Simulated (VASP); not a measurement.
# Band structure of Al₂Cu

Khatyrkite (Al₂Cu) in the tetragonal space group I4/mcm, a = 6.027 Å and c = 4.920 Å. These bands were computed with PBE in VASP (6 × 6 × 6 k-points). Zero is the Fermi level.

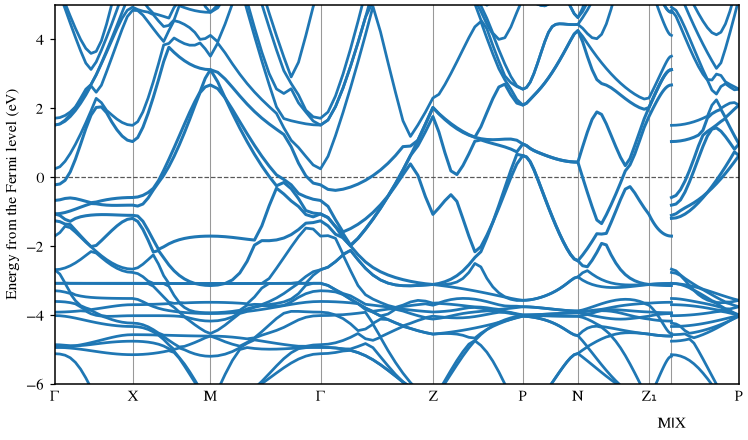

There is no gap: five bands pass through the Fermi level on the path. The lowest of them runs from −3.12 eV at Z and Z₁ to 0.62 eV at P. Another, higher up, runs from −2.43 eV at N to 0.73 eV between P and X (about 7 % of the way from P).

The run (VASP, SCF and bands, PBE, Al2Cu, 6 atoms, k-mesh 6×6×6, cutoff 400 eV) took 20 s on 4 MPI ranks of Intel Xeon 6975P-C (Granite Rapids), shared host.
